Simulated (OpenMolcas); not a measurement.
**Run report: Ni²⁺, multiconfigurational calculation**

- system: Ni²⁺, among 5 point charges of −2.6 e at 1.85 Å, square pyramid (C4v), axial distortion 1.18, whose field is part of the energies.
- method: state-averaged CASSCF, active space 8 electrons in the shell 3d, basis ANO-RCC-VDZP, DKH2 scalar Hamiltonian, spin-orbit coupling by RASSI with atomic mean-field integrals (OpenMolcas)

## Key numbers

- outcome: converged
- energy of the lowest spin-free term: −1525.44619 hartree
- energy of the lowest spin-orbit level: −1525.44730 hartree
- largest spread among components of a term: 0.0 cm⁻¹
- hardware: 1 thread of Arm Neoverse V2, 112 GiB of memory available, shared host
- wall time: 4.6 s

## Notes

Without dynamic correlation the splittings between terms come out too large, often by 20 to 50 %. To bear in mind: point charges lack covalency, field too small at true ligand charges.

## Input
```
&GATEWAY
Coord
1

Ni 0.0 0.0 0.0
Basis=ANO-RCC-VDZP
Group=NoSym
NoMove
AngMom=0.0 0.0 0.0
AMFI
XField
5 Angstrom 0
1.850000 0.000000 0.000000 -2.600000
0.000000 1.850000 0.000000 -2.600000
-1.850000 0.000000 0.000000 -2.600000
0.000000 -1.850000 0.000000 -2.600000
0.000000 0.000000 2.183000 -2.600000
&SEWARD
&RASSCF
FileOrb=start.orb
Symmetry=1
Spin=3
nActEl=8 0 0
Inactive=9
Ras2=5
CIRoot=10 10 1
SDav=10
CIMx=300
Iter=120 100
PrWF=0.3
OrbListing=Nothing
MaxOrb=0
SupSym
1
10 10 11 12 13 14 23 24 25 26 27
>>> COPY $Project.JobIph JOB001
&RASSCF
FileOrb=start.orb
Symmetry=1
Spin=1
nActEl=8 0 0
Inactive=9
Ras2=5
CIRoot=15 15 1
SDav=15
CIMx=300
Iter=120 100
PrWF=0.3
OrbListing=Nothing
MaxOrb=0
SupSym
1
10 10 11 12 13 14 23 24 25 26 27
>>> COPY $Project.JobIph JOB002
&RASSI
NrOfJobIphs=2 10 15
1 2 3 4 5 6 7 8 9 10
1 2 3 4 5 6 7 8 9 10 11 12 13 14 15
IphNames
JOB001
JOB002
EJob
SpinOrbit
DIPRint=1.0
SOCoupling=1000.0
Subsets=2
Property=9
'ANGMOM' 1 'ANGMOM' 2 'ANGMOM' 3 'MLTPL  1' 1 'MLTPL  1' 2 'MLTPL  1' 3
'AMFI' 1 'AMFI' 2 'AMFI' 3
SOProperty=3
'ANGMOM' 1 'ANGMOM' 2 'ANGMOM' 3
```

The file start.orb holds starting orbitals from an earlier step. A driver script formed the levels outside the program, from RASSI's spin-orbit matrix and the active-space energies, averaged over the components of each term or state.

Run as:
```bash
OMP_NUM_THREADS=1 MOLCAS_MEM=1689 MOLCAS_PROJECT=a pymolcas a.inp > a.log  # once for each step of the input, in one work folder
```

## Log (extracts)
```
--- SEWARD ---
Basis set label: NI.ANO-RCC...5S4P2D1F.

      Electronic valence basis set:
      ------------------
      Associated Effective Charge  28.000000 au
      Associated Actual Charge     28.000000 au
      Nuclear Model: Point charge

      Shell  nPrim  nBasis  Cartesian Spherical Contaminant
         s      21       5        X
         p      15       4        X
         d      10       2                 X
         f       6       1                 X
                  Relativistic Douglas-Kroll-Hess integrals:
                    - DKH order of Hamiltonian: 2
                    - DKH order of Properties : 0
                  Atomic mean-field integrals
--- RASSCF ---
Wave function specifications:
      -----------------------------

      Number of closed shell electrons          18
      Number of electrons in active shells       8
      Max number of holes in RAS1 space          0
      Max nr of electrons in RAS3 space          0
      Number of inactive orbitals                9
      Number of active orbitals                  5
      Number of secondary orbitals              20
      Spin quantum number                      1.0
      State symmetry                             1
Orbital specifications:
      -----------------------

      Symmetry species                           1
                                                 a
      Frozen orbitals                            0
      Inactive orbitals                          9
      Active orbitals                            5
      RAS1 orbitals                              0
      RAS2 orbitals                              5
      RAS3 orbitals                              0
      Secondary orbitals                        20
      Deleted orbitals                           0
      Number of basis functions                 34
      Number of CSFs                            10
      Number of root(s) required                10
      Iter CI   SX   CI       RASSCF       Energy    max ROT     max BLB   max BLB  Level Ln srch  Step   QN
          iter iter root      energy       change     param      element    value   shift minimum  type update
 Nr of preliminary CI iterations:   1
      Total energies have been shifted. Add                -1000.00 au
        1   1    7    0  -525.30559185    0.00E+00   1.13E-01*  14  27 1  4.27E-01*  0.00   0.00    SX    NO
        2   1    7    0  -525.33287161   -2.73E-02* -7.93E-02    9  22 1  2.84E-01*  0.00   0.00    SX    NO
        3   1    7    0  -525.33493706   -2.07E-03*  7.05E-02    8  21 1 -2.53E-01*  0.00   0.00    SX    NO
        4   1    7    0  -525.34246049   -7.52E-03*  6.96E-02    9  22 1  2.41E-01*  0.00   0.00    SX    NO
        5   1    7    0  -525.34251039   -4.99E-05* -3.00E-02    8  21 1 -2.35E-01*  0.00   0.50    LS   YES
        6   1    6    0  -525.38693634   -4.44E-02* -5.16E-03   14  27 1  3.08E-02*  0.00   1.15    QN   YES
        7   1    6    0  -525.38772512   -7.89E-04*  5.17E-04   11  24 1 -2.86E-03*  0.00   0.92    QN   YES
        8   1    4    0  -525.38773128   -6.15E-06* -5.06E-05   14  27 1  1.79E-04*  0.00   1.01    QN   YES
        9   1    3    0  -525.38773130   -2.30E-08* -1.75E-05   14  27 1  4.75E-05   0.00   1.36    QN   YES
       10   1    2    0  -525.38773130   -1.80E-09  -6.43E-07   12  25 1  2.00E-06   0.00   1.00    QN   YES
      Convergence after 10 iterations
       11   1    2    0  -525.38773130   -2.27E-12  -6.43E-07   12  25 1  4.64E-07   0.00   1.00    QN   YES
      Natural orbitals and occupation numbers for root  1
      sym 1:   2.000000   2.000000   1.000000   2.000000   1.000000
      Natural orbitals and occupation numbers for root  2
      sym 1:   2.000000   1.065384   1.934616   1.934616   1.065384
      Natural orbitals and occupation numbers for root  3
      sym 1:   1.934616   1.065384   2.000000   1.065384   1.934616
::    RASSCF root number  1 Total energy:  -1525.44618970
::    RASSCF root number  2 Total energy:  -1525.43347247
::    RASSCF root number  3 Total energy:  -1525.43347247
::    RASSCF root number  4 Total energy:  -1525.42623988
::    RASSCF root number  5 Total energy:  -1525.41301621
::    RASSCF root number  6 Total energy:  -1525.39952121
::    RASSCF root number  7 Total energy:  -1525.39952121
::    RASSCF root number  8 Total energy:  -1525.33097158
::    RASSCF root number  9 Total energy:  -1525.29745415
::    RASSCF root number 10 Total energy:  -1525.29745415
--- RASSCF ---
Wave function specifications:
      -----------------------------

      Number of closed shell electrons          18
      Number of electrons in active shells       8
      Max number of holes in RAS1 space          0
      Max nr of electrons in RAS3 space          0
      Number of inactive orbitals                9
      Number of active orbitals                  5
      Number of secondary orbitals              20
      Spin quantum number                      0.0
      State symmetry                             1
Orbital specifications:
      -----------------------

      Symmetry species                           1
                                                 a
      Frozen orbitals                            0
      Inactive orbitals                          9
      Active orbitals                            5
      RAS1 orbitals                              0
      RAS2 orbitals                              5
      RAS3 orbitals                              0
      Secondary orbitals                        20
      Deleted orbitals                           0
      Number of basis functions                 34
      Number of CSFs                            15
      Number of root(s) required                15
      Iter CI   SX   CI       RASSCF       Energy    max ROT     max BLB   max BLB  Level Ln srch  Step   QN
          iter iter root      energy       change     param      element    value   shift minimum  type update
 Nr of preliminary CI iterations:   1
      Total energies have been shifted. Add                -1000.00 au
        1   1    4    0  -525.30319364    0.00E+00   3.52E-03   12  25 1 -1.12E-02*  0.00   0.00    SX    NO
        2   1    6    0  -525.30323590   -4.23E-05* -2.78E-03    7  22 1 -1.18E-02*  0.00   0.00    SX    NO
        3   1    6    0  -525.30323020    5.70E-06*  3.04E-03    8  21 1  1.05E-02*  0.00   0.00    SX    NO
        4   1    6    0  -525.30322208    8.12E-06*  3.14E-03    8  21 1 -1.12E-02*  0.00   0.00    SX    NO
        5   1    6    0  -525.30321394    8.14E-06*  2.26E-03    8  21 1  1.16E-02*  0.00   0.49    SX   YES
        6   1    6    0  -525.30330716   -9.32E-05* -6.57E-04    8  21 1 -4.80E-03*  0.00   0.71    QN   YES
        7   1    4    0  -525.30332636   -1.92E-05*  3.35E-06   12  25 1  2.19E-05   0.00   1.01    QN   YES
        8   1    2    0  -525.30332636   -5.02E-10   3.66E-08    7  22 1  3.69E-07   0.00   1.00    QN   YES
      Convergence after  8 iterations
        9   1    2    0  -525.30332636   -1.59E-12   3.66E-08    8  21 1  5.23E-08   0.00   1.00    QN   YES
      Natural orbitals and occupation numbers for root  1
      sym 1:   1.948588   0.214626   1.948588   1.998897   1.889301
      Natural orbitals and occupation numbers for root  2
      sym 1:   1.000000   2.000000   2.000000   1.000000   2.000000
      Natural orbitals and occupation numbers for root  3
      sym 1:   1.948463   1.051537   1.948463   2.000000   1.051537
::    RASSCF root number  1 Total energy:  -1525.39497107
::    RASSCF root number  2 Total energy:  -1525.36597913
::    RASSCF root number  3 Total energy:  -1525.35787275
::    RASSCF root number  4 Total energy:  -1525.35345302
::    RASSCF root number  5 Total energy:  -1525.35345302
::    RASSCF root number  6 Total energy:  -1525.34415153
::    RASSCF root number  7 Total energy:  -1525.32996565
::    RASSCF root number  8 Total energy:  -1525.30557217
::    RASSCF root number  9 Total energy:  -1525.30557217
::    RASSCF root number 10 Total energy:  -1525.26652660
::    RASSCF root number 11 Total energy:  -1525.26447782
::    RASSCF root number 12 Total energy:  -1525.26190839
::    RASSCF root number 13 Total energy:  -1525.26190839
::    RASSCF root number 14 Total energy:  -1525.26097886
::    RASSCF root number 15 Total energy:  -1525.12310484
--- RASSI ---
SPIN-FREE ENERGIES:
  (Shifted by EMIN (a.u.) =      -1525.4461896962)

 SF State       Relative EMIN(au)   Rel lowest level(eV)    D:o, cm**(-1)      L_eff

     1             0.0000000000        0.0000000000              0.0000         3.0
     2             0.0127172310        0.3460534838           2791.1096         3.0
     3             0.0127172310        0.3460534838           2791.1096         3.0
     4             0.0199498192        0.5428622368           4378.4792         2.4
     5             0.0331734867        0.9026965594           7280.7388         3.0
     6             0.0466684891        1.2699142820          10242.5494         3.0
     7             0.0466684891        1.2699142820          10242.5494         3.0
    11             0.0512186250        1.3937297891          11241.1889         3.0
    12             0.0802105711        2.1826408307          17604.1855         4.0
    13             0.0883169427        2.4032264411          19383.3285         2.5
    14             0.0927366782        2.5234935694          20353.3483         2.4
    15             0.0927366782        2.5234935694          20353.3483         2.4
    16             0.1020381626        2.7765998538          22394.7881         3.3
     8             0.1152181210        3.1352447919          25287.4546         2.0
    17             0.1162240478        3.1626174553          25508.2300         2.4
    18             0.1406175250        3.8263977850          30861.9795         3.8
    19             0.1406175250        3.8263977850          30861.9795         3.8
    10             0.1487355452        4.0473003678          32643.6789         1.2
     9             0.1487355452        4.0473003678          32643.6789         1.2
    20             0.1796631007        4.8888820264          39431.4928         3.6
    21             0.1817118717        4.9446319271          39881.1461         3.8
    22             0.1842813027        5.0145497067          40445.0710         3.9
    23             0.1842813027        5.0145497067          40445.0710         3.9
    24             0.1852108335        5.0398435268          40649.0794         4.0
    25             0.3230848517        8.7915866907          70908.9287         0.3
     Dipole printing threshold changed to   1.00000000E+00

++ Dipole transition strengths (spin-free states):
   -----------------------------------------------
     for osc. strength at least  1.00000000E+00

  ( Max oscillator strength is only    1.4897753664995679E-036 )
--
Eigenvalues of complex Hamiltonian:
   -----------------------------------
  (Shifted by EMIN (a.u.) =      -1525.4461896962)

 SO State       Relative EMIN(au)   Rel lowest level(eV)    D:o, cm**(-1)     J-value

     1            -0.0011129497        0.0000000000              0.0000         3.1
     2            -0.0009987489        0.0031075620             25.0642         2.8
     3            -0.0009987489        0.0031075620             25.0642         2.8
     4             0.0089846459        0.2747695757           2216.1661         2.1
     5             0.0094102370        0.2863504978           2309.5725         1.9
     6             0.0128385302        0.3796391076           3061.9959         2.1
     7             0.0128385302        0.3796391076           3061.9959         2.1
     8             0.0152612949        0.4455658952           3593.7313         2.1
     9             0.0163166921        0.4742847147           3825.3642         1.6
    10             0.0189836027        0.5468550494           4410.6834         2.7
    11             0.0200282241        0.5752806467           4639.9513         2.4
    12             0.0200282241        0.5752806467           4639.9513         2.4
    13             0.0318185671        0.8961122238           7227.6325         3.1
    14             0.0327605109        0.9217438202           7434.3653         2.8
    15             0.0327605109        0.9217438202           7434.3653         2.8
    16             0.0465496164        1.2969644950          10460.7241         2.5
    17             0.0467889248        1.3034764084          10513.2462         2.7
    18             0.0469081170        1.3067197954          10539.4059         2.5
    19             0.0472500294        1.3160237056          10614.4470         2.4
    20             0.0472500294        1.3160237056          10614.4470         2.4
    21             0.0480184790        1.3369342839          10783.1022         2.0
    22             0.0524723622        1.4581306189          11760.6166         1.8
    23             0.0803805820        2.2175519686          17885.7628         1.6
    24             0.0884816611        2.4379935606          19663.7442         1.8
    25             0.0926190466        2.5505775556          20571.7953         2.1
    26             0.0926190466        2.5505775556          20571.7953         2.1
    27             0.1022725951        2.8132639935          22690.5043         1.8
    28             0.1151907719        3.1647854912          25525.7164         2.4
    29             0.1155564564        3.1747362717          25605.9749         2.2
    30             0.1155564564        3.1747362717          25605.9749         2.2
    31             0.1158871437        3.1837347317          25678.5524         1.5
    32             0.1407260389        3.8596355037          31130.0597         2.7
    33             0.1407260389        3.8596355037          31130.0597         2.7
    34             0.1472627177        4.0375075954          32564.6949         1.2
    35             0.1476315276        4.0475434255          32645.6393         1.2
    36             0.1489253883        4.0827511672          32929.6089         1.4
    37             0.1489253883        4.0827511672          32929.6089         1.4
    38             0.1501934068        4.1172557095          33207.9068         1.1
    39             0.1502625990        4.1191385257          33223.0928         1.2
    40             0.1799215690        4.9262002121          39732.4843         3.1
    41             0.1819161475        4.9804754593          40170.2436         3.3
Weights of the five most important spin-orbit-free states for each spin-orbit state.

 SO State  Total energy (au)           Spin-free states, spin, and weights
 -------------------------------------------------------------------------------------------------------
    1        -0.001113       1 1.0  0.9422    2 1.0  0.0275    3 1.0  0.0275    6 1.0  0.0011    7 1.0  0.0011
    2        -0.000999       1 1.0  0.9487    2 1.0  0.0290    3 1.0  0.0123    5 1.0  0.0088   15 0.0  0.0003
    3        -0.000999       1 1.0  0.9487    3 1.0  0.0290    2 1.0  0.0123    5 1.0  0.0088   14 0.0  0.0003
    4         0.008985       2 1.0  0.4822    3 1.0  0.4822    4 1.0  0.0293   11 0.0  0.0023    7 1.0  0.0016
    5         0.009410       3 1.0  0.4961    2 1.0  0.4961    7 1.0  0.0031    6 1.0  0.0031   12 0.0  0.0015
    6         0.012839       3 1.0  0.9071    4 1.0  0.0508    1 1.0  0.0405   14 0.0  0.0008    7 1.0  0.0003
    7         0.012839       2 1.0  0.9071    4 1.0  0.0508    1 1.0  0.0405   15 0.0  0.0008    6 1.0  0.0003
    8         0.015261       3 1.0  0.4949    2 1.0  0.4949    6 1.0  0.0040    7 1.0  0.0040   13 0.0  0.0022
    9         0.016317       2 1.0  0.4683    3 1.0  0.4683    1 1.0  0.0563    7 1.0  0.0031    6 1.0  0.0031
   10         0.018984       4 1.0  0.9356   11 0.0  0.0199    3 1.0  0.0119    2 1.0  0.0119    6 1.0  0.0096
   11         0.020028       4 1.0  0.9375    3 1.0  0.0254    2 1.0  0.0253    7 1.0  0.0051    6 1.0  0.0051
   12         0.020028       4 1.0  0.9375    2 1.0  0.0254    3 1.0  0.0253    6 1.0  0.0051    7 1.0  0.0051
```

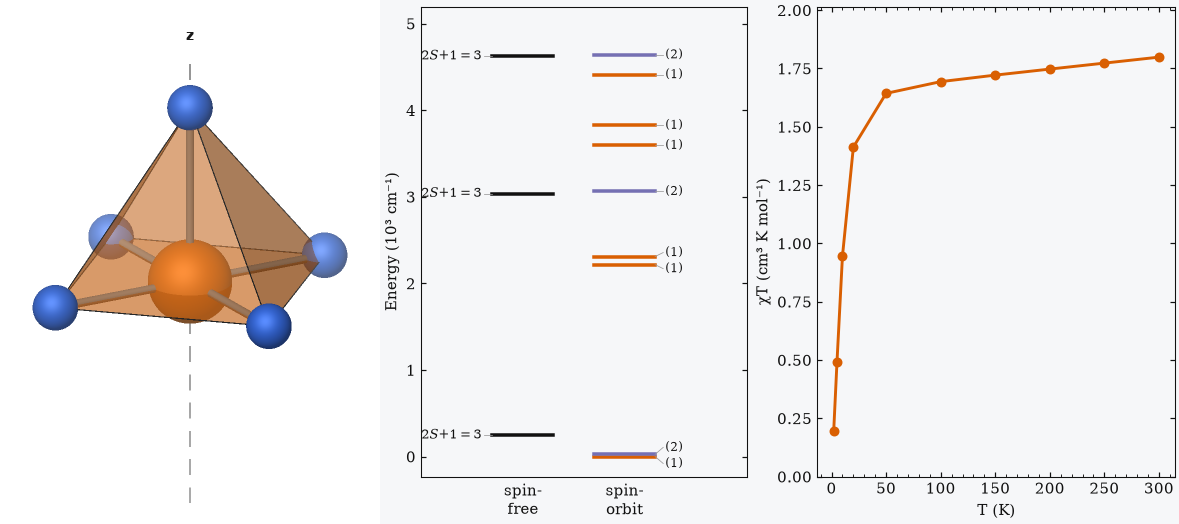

Figure 1. Ni²⁺ (3d⁸) among 5 point charges of −2.6 e at 1.85 Å, arranged as: square pyramid (C4v), axial distortion 1.18, with its levels and susceptibility. Labels give the representation in O, Td, D4 or D3 as the site allows (double group for half-integer spin) where it could be assigned and, in brackets, the degeneracy; spin-free states, where drawn, share the zero of the spin-orbit levels. Powder susceptibility by Van Vleck's formula. The ground level is non-degenerate, 100 % from states of spin multiplicity 3. The next level lies at 25 cm⁻¹. χT is 0.197 cm³ K mol⁻¹ at 2 K and 1.80 at 300 K, an effective moment of 3.79 μB.
